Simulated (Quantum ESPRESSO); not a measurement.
## NaI (Fm-3m): thermal conductivity from displaced supercells

Wanted: κ(T) of NaI with its sensitivity to mesh, solver and scattering.

Measurements to reproduce:
- thermal conductivity 1.8 W/m/K near room temperature (given in “Combining the AFLOW GIBBS and Elastic Libraries to efficiently and robustly screen thermo-mechanical properties of solids”, 2017, arXiv:1611.05714)
- thermal conductivity 1.8 W/m/K near room temperature (given in “Predicting the lattice thermal conductivity of solids by solving the Boltzmann transport equation: AFLOW - AAPL an automated, accurate and efficient framework”, 2017, arXiv:1611.05481)

Method: DFT PBE, scalar-relativistic, plane waves, GBRV ultrasoft pseudopotentials, in Quantum ESPRESSO 7.5.

## Step 1: The structure

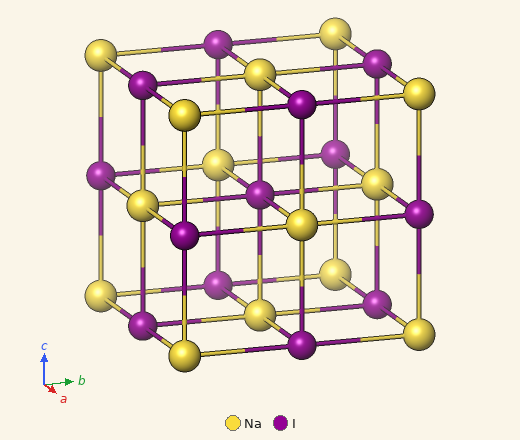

The cell as given, slightly off an axis (sodium yellow, iodine purple). This picture shows the conventional cell, with its axes. Some periodic images of atoms are drawn too.

## Step 2: A first coarse run

Before spending time, one coarse run tells the gap and the pressure of the starting cell.

Contents of probe.in:

```
&control
   calculation = 'scf'
   prefix = 'x'
   outdir = './tmp'
   pseudo_dir = './pseudo'
   tprnfor = .true.
   tstress = .true.
   verbosity = 'high'
/
&system
   ibrav = 0
   nat = 2
   ntyp = 2
   ecutwfc = 45.0
   ecutrho = 270.0
   occupations = 'smearing'
   smearing = 'gaussian'
   degauss = 0.01
/
&electrons
   conv_thr = 1.0d-07
   mixing_beta = 0.7
   electron_maxstep = 100
/
ATOMIC_SPECIES
 Na     22.9898  Na.upf
 I     126.9045  I.upf
CELL_PARAMETERS angstrom
     0.000000000    3.236400000    3.236400000
     3.236400000    0.000000000    3.236400000
     3.236400000    3.236400000    0.000000000
ATOMIC_POSITIONS crystal
 Na     0.000000000   0.000000000   0.000000000
 I      0.500000000   0.500000000   0.500000000
K_POINTS automatic
 6 6 6 0 0 0
```

The run is started by

```bash
> OMP_NUM_THREADS=1 mpirun -n 8 pw.x -nk 8 -in probe.in > probe.out
```

Output:

```text
Program PWSCF v.7.5

     This program is part of the open-source Quantum ESPRESSO suite
     for quantum simulation of materials; please cite
         "P. Giannozzi et al., J. Phys.:Condens. Matter 21 395502 (2009);
         "P. Giannozzi et al., J. Phys.:Condens. Matter 29 465901 (2017);
         "P. Giannozzi et al., J. Chem. Phys. 152 154105 (2020);
     in publications or presentations arising from this work. More details at

     Message from routine setup:
     using ibrav=0 with symmetry is DISCOURAGED, use correct ibrav instead

     G-vector sticks info
     --------------------
     sticks:   dense  smooth     PW     G-vecs:    dense   smooth      PW
     Sum        1393     925    283                34327    18643    3119

     Using Slab Decomposition

     bravais-lattice index     =            0
     lattice parameter (alat)  =       8.6492  a.u.
     unit-cell volume          =     457.5233 (a.u.)^3
     number of atoms/cell      =            2
     number of atomic types    =            2
     number of electrons       =        16.00
     number of Kohn-Sham states=           12
     kinetic-energy cutoff     =      45.0000  Ry
     charge density cutoff     =     270.0000  Ry
     scf convergence threshold =      1.0E-07
     mixing beta               =       0.7000
     number of iterations used =            8  plain     mixing
     Exchange-correlation= SLA  PW   PBE  PBE
                           (   1   4   3   4   0   0   0)

     celldm(1)=   8.649202  celldm(2)=   0.000000  celldm(3)=   0.000000
     celldm(4)=   0.000000  celldm(5)=   0.000000  celldm(6)=   0.000000

     crystal axes: (cart. coord. in units of alat)
               a(1) = (   0.000000   0.707107   0.707107 )
               a(2) = (   0.707107   0.000000   0.707107 )
               a(3) = (   0.707107   0.707107   0.000000 )

     reciprocal axes: (cart. coord. in units 2 pi/alat)
               b(1) = ( -0.707107  0.707107  0.707107 )
               b(2) = (  0.707107 -0.707107  0.707107 )
               b(3) = (  0.707107  0.707107 -0.707107 )

     PseudoPot. # 1 for Na read from file:
     ./pseudo/Na.upf
     Pseudo is Ultrasoft, Zval =  9.0
     Using radial grid of  819 points,  5 beta functions with:
                l(1) =   0
                l(2) =   0
                l(3) =   1
                l(4) =   1
                l(5) =   2
     Q(r) pseudized with  8 coefficients,  rinner =    1.250   1.250   1.250
                                                       1.250   1.250

     PseudoPot. # 2 for I  read from file:
     ./pseudo/I.upf
     Pseudo is Ultrasoft + core correction, Zval =  7.0
     Using radial grid of  893 points,  6 beta functions with:
                l(1) =   0
                l(2) =   0
                l(3) =   1
                l(4) =   1
                l(5) =   2
                l(6) =   2
     Q(r) pseudized with  8 coefficients,  rinner =    1.500   1.500   1.500
                                                       1.500   1.500

     atomic species   valence    mass     pseudopotential
     Na                9.00    22.98980     Na( 1.00)
     I                 7.00   126.90450     I ( 1.00)

     48 Sym. Ops., with inversion, found

                                    s                        frac. trans.

      isym =  1     identity

 cryst.   s( 1) = (     1          0          0      )
                  (     0          1          0      )
                  (     0          0          1      )

 cart.    s( 1) = (  1.0000000 -0.0000000  0.0000000 )
                  ( -0.0000000  1.0000000  0.0000000 )
                  ( -0.0000000  0.0000000  1.0000000 )

      isym =  2     180 deg rotation - cart. axis [0,0,1]

 cryst.   s( 2) = (     0          1         -1      )
                  (     1          0         -1      )
                  (     0          0         -1      )

 cart.    s( 2) = ( -1.0000000  0.0000000  0.0000000 )
                  (  0.0000000 -1.0000000  0.0000000 )
                  (  0.0000000 -0.0000000  1.0000000 )

      isym =  3     180 deg rotation - cart. axis [0,1,0]

 cryst.   s( 3) = (     0         -1          1      )
                  (     0         -1          0      )
                  (     1         -1          0      )

 cart.    s( 3) = ( -1.0000000 -0.0000000 -0.0000000 )
                  (  0.0000000  1.0000000 -0.0000000 )
                  (  0.0000000  0.0000000 -1.0000000 )

      isym =  4     180 deg rotation - cart. axis [1,0,0]

 cryst.   s( 4) = (    -1          0          0      )
                  (    -1          0          1      )
                  (    -1          1          0      )

 cart.    s( 4) = (  1.0000000  0.0000000 -0.0000000 )
                  ( -0.0000000 -1.0000000 -0.0000000 )
                  ( -0.0000000 -0.0000000 -1.0000000 )

      isym =  5     180 deg rotation - cart. axis [1,1,0]

 cryst.   s( 5) = (    -1          0          1      )
[...]
cart.    s( 5) = ( -0.0000000  1.0000000 -0.0000000 )
[...]
isym =  6     180 deg rotation - cart. axis [1,-1,0]

 cryst.   s( 6) = (     0         -1          0      )
[...]
cart.    s( 6) = (  0.0000000 -1.0000000 -0.0000000 )
[...]
isym =  7      90 deg rotation - cart. axis [0,0,-1]

 cryst.   s( 7) = (     0          1          0      )
[...]
cart.    s( 7) = (  0.0000000  1.0000000  0.0000000 )
[...]
isym =  8      90 deg rotation - cart. axis [0,0,1]

 cryst.   s( 8) = (     1          0         -1      )
[...]
cart.    s( 8) = ( -0.0000000 -1.0000000  0.0000000 )
[...]
isym =  9     180 deg rotation - cart. axis [1,0,1]

 cryst.   s( 9) = (    -1          1          0      )
[...]
cart.    s( 9) = (  0.0000000  0.0000000  1.0000000 )
[...]
isym = 10     180 deg rotation - cart. axis [-1,0,1]

 cryst.   s(10) = (     0          0         -1      )
[...]
cart.    s(10) = ( -0.0000000  0.0000000 -1.0000000 )
[...]
isym = 11      90 deg rotation - cart. axis [0,1,0]

 cryst.   s(11) = (     0          0          1      )
[...]
cart.    s(11) = ( -0.0000000 -0.0000000  1.0000000 )
[...]
isym = 12      90 deg rotation - cart. axis [0,-1,0]

 cryst.   s(12) = (     1         -1          0      )
[...]
cart.    s(12) = (  0.0000000 -0.0000000 -1.0000000 )
[...]
6.8331   9.1989   9.1989  10.4753

     occupation numbers
     1.0000   1.0000   1.0000   1.0000   1.0000   1.0000   1.0000   1.0000
     0.0000   0.0000   0.0000   0.0000

          k = 0.2357 0.0000-0.0000 (  2333 PWs)   bands (ev):

   -48.7949 -20.7116 -20.7109 -20.7109  -9.1846   1.0107   1.5258   1.5258
     6.4726   8.6853   9.7995  10.3088

     occupation numbers
     1.0000   1.0000   1.0000   1.0000   1.0000   1.0000   1.0000   1.0000
     0.0000   0.0000   0.0000   0.0000

          k = 0.3536 0.1179-0.1179 (  2337 PWs)   bands (ev):

   -48.7948 -20.7135 -20.7112 -20.7111  -9.0585   0.2655   1.3259   1.3630
     7.2265   8.5455   9.0222  10.3080

     occupation numbers
     1.0000   1.0000   1.0000   1.0000   1.0000   1.0000   1.0000   1.0000
     0.0000   0.0000   0.0000   0.0000

          k =-0.2357-0.4714 0.4714 (  2342 PWs)   bands (ev):

   -48.7948 -20.7151 -20.7115 -20.7111  -8.9502  -0.2432   1.0696   1.3285
     7.3977   8.4399   9.7855  10.0271

     occupation numbers
     1.0000   1.0000   1.0000   1.0000   1.0000   1.0000   1.0000   1.0000
     0.0000   0.0000   0.0000   0.0000

          k =-0.1179-0.3536 0.3536 (  2347 PWs)   bands (ev):

   -48.7948 -20.7147 -20.7118 -20.7108  -8.9762  -0.1218   0.9958   1.4507
     7.5775   8.5807   9.6504   9.7586

     occupation numbers
     1.0000   1.0000   1.0000   1.0000   1.0000   1.0000   1.0000   1.0000
     0.0000   0.0000   0.0000   0.0000

          k = 0.0000-0.2357 0.2357 (  2325 PWs)   bands (ev):

[...]
occupation numbers
[...]
k = 0.4714 0.0000-0.0000 (  2357 PWs)   bands (ev):

[...]
occupation numbers
[...]
k =-0.1179-0.5893 0.5893 (  2330 PWs)   bands (ev):

[...]
occupation numbers
[...]
k =-0.0000-0.4714 0.4714 (  2315 PWs)   bands (ev):

[...]
occupation numbers
[...]
k =-0.7071 0.0000 0.0000 (  2346 PWs)   bands (ev):

   -48.7948 -20.7145 -20.7122 -20.7122  -8.8917  -0.1646   0.9937   0.9937
     6.2327   7.2984  11.6134  13.0539

     occupation numbers
     1.0000   1.0000   1.0000   1.0000   1.0000   1.0000   1.0000   1.0000
     0.0000   0.0000   0.0000   0.0000

          k =-0.2357-0.4714 0.7071 (  2336 PWs)   bands (ev):

   -48.7948 -20.7141 -20.7123 -20.7113  -8.9574   0.0570   0.8239   1.2295
     7.6587   8.4884   8.7429  10.7742

     occupation numbers
     1.0000   1.0000   1.0000   1.0000   1.0000   1.0000   1.0000   1.0000
     0.0000   0.0000   0.0000   0.0000

          k =-0.1179-0.3536 0.5893 (  2328 PWs)   bands (ev):

   -48.7948 -20.7142 -20.7127 -20.7116  -8.9051   0.0208   0.5668   1.0919
     7.7617   8.3898   9.6244  10.2624

     occupation numbers
     1.0000   1.0000   1.0000   1.0000   1.0000   1.0000   1.0000   1.0000
     0.0000   0.0000   0.0000   0.0000

          k =-0.7071 0.2357 0.0000 (  2326 PWs)   bands (ev):

   -48.7948 -20.7139 -20.7127 -20.7123  -8.8854   0.0690   0.6336   0.8505
     7.0961   8.2472  10.3183  10.3796

     occupation numbers
     1.0000   1.0000   1.0000   1.0000   1.0000   1.0000   1.0000   1.0000
     0.0000   0.0000   0.0000   0.0000

     the Fermi energy is     2.3076 ev

!    total energy              =    -161.18442733 Ry
     estimated scf accuracy    <       0.00000005 Ry
     smearing contrib. (-TS)   =      -0.00000000 Ry
     internal energy E=F+TS    =    -161.18442733 Ry

     The total energy is F=E-TS. E is the sum of the following terms:
     one-electron contribution =     -85.39181943 Ry
     hartree contribution      =      46.98775840 Ry
     xc contribution           =     -62.82702677 Ry
     ewald contribution        =     -59.95333953 Ry

     convergence has been achieved in   6 iterations

     Forces acting on atoms (cartesian axes, Ry/au):

     atom    1 type  1   force =     0.00000000   -0.00000000   -0.00000000
     atom    2 type  2   force =    -0.00000000   -0.00000000    0.00000000
     The non-local contrib.  to forces
     atom    1 type  1   force =    -0.00000000   -0.00000000    0.00000000
     atom    2 type  2   force =    -0.00000000    0.00000000    0.00000000
     The ionic contribution  to forces
     atom    1 type  1   force =    -0.00000000   -0.00000000   -0.00000000
     atom    2 type  2   force =    -0.00000000    0.00000000   -0.00000000
     The local contribution  to forces
     atom    1 type  1   force =    -0.00000000   -0.00000000   -0.00000000
     atom    2 type  2   force =     0.00000000    0.00000000    0.00000000
     The core correction contribution to forces
     atom    1 type  1   force =     0.00000000    0.00000000    0.00000000
     atom    2 type  2   force =     0.00000000   -0.00000000    0.00000000
     The Hubbard contrib.    to forces
     atom    1 type  1   force =     0.00000000    0.00000000    0.00000000
     atom    2 type  2   force =     0.00000000    0.00000000    0.00000000
     The SCF correction term to forces
     atom    1 type  1   force =     0.00000000   -0.00000000   -0.00000000
     atom    2 type  2   force =     0.00000000    0.00000000    0.00000000

     Total force =     0.000000     Total SCF correction =     0.000000

     Computing stress (Cartesian axis) and pressure

          total   stress  (Ry/bohr**3)                   (kbar)     P=        4.56
   0.00003100   0.00000000   0.00000000            4.56        0.00        0.00
   0.00000000   0.00003100   0.00000000            0.00        4.56        0.00
   0.00000000   0.00000000   0.00003100            0.00        0.00        4.56

     kinetic stress (kbar)   5046.27     -0.00     -0.00
                               -0.00   5046.27     -0.00
                               -0.00     -0.00   5046.27

     local   stress (kbar)   8874.29      0.00      0.00
                                0.00   8874.29     -0.00
                                0.00     -0.00   8874.29

     nonloc. stress (kbar) -10212.88      0.00      0.00
                                0.00 -10212.88     -0.00
                                0.00     -0.00 -10212.88

     hartree stress (kbar)   5035.91     -0.00     -0.00
                               -0.00   5035.91      0.00
                               -0.00      0.00   5035.91

     exc-cor stress (kbar)  11624.82      0.00     -0.00
                                0.00  11624.82     -0.00
                               -0.00     -0.00  11624.82

     corecor stress (kbar) -13938.35      0.00      0.00
                                0.00 -13938.35      0.00
                                0.00      0.00 -13938.35

     ewald   stress (kbar)  -6425.50      0.00     -0.00
                                0.00  -6425.50      0.00
                               -0.00      0.00  -6425.50

     hubbard stress (kbar)      0.00      0.00      0.00
                                0.00      0.00      0.00
                                0.00      0.00      0.00

     DFT-D   stress (kbar)      0.00      0.00      0.00
[...]
XDM     stress (kbar)      0.00      0.00      0.00
[...]
dft-nl  stress (kbar)      0.00      0.00      0.00
                                0.00      0.00      0.00
                                0.00      0.00      0.00

     TS-vdW  stress (kbar)      0.00      0.00      0.00
                                0.00      0.00      0.00
                                0.00      0.00      0.00

     MDB     stress (kbar)      0.00      0.00      0.00
                                0.00      0.00      0.00
                                0.00      0.00      0.00

     3D-RISM stress (kbar)      0.00      0.00      0.00
                                0.00      0.00      0.00
                                0.00      0.00      0.00

     Writing all to output data dir ./tmp/x.save/ :
     XML data file, charge density, pseudopotentials, collected wavefunctions

   JOB DONE.
```

It took 2.2 s on 8 MPI ranks of Arm Neoverse V2, shared host.

This step gave:

- volume per atom: 33.90 Å³
- pressure: 0.4560 GPa
- gap on the k-mesh: 3.640 eV

The start is under 0.46 GPa at this level and looks like an insulator or semiconductor on this mesh.

[end of part 1 of 5]

[Logs are printed without paths, hosts, clocks, repeated set-up lines and the standing remarks that a program may print on its own settings, such as how far it seeks lower states.]

[Hosts, paths, dates, database ids (printed as entryN), source tags and the programs' standing remarks are cut or masked in the printed files.]

[A step with changed settings may run another functional than the one named; its input shows which.]

[Of the runs on displaced cells, only some may be shown.]
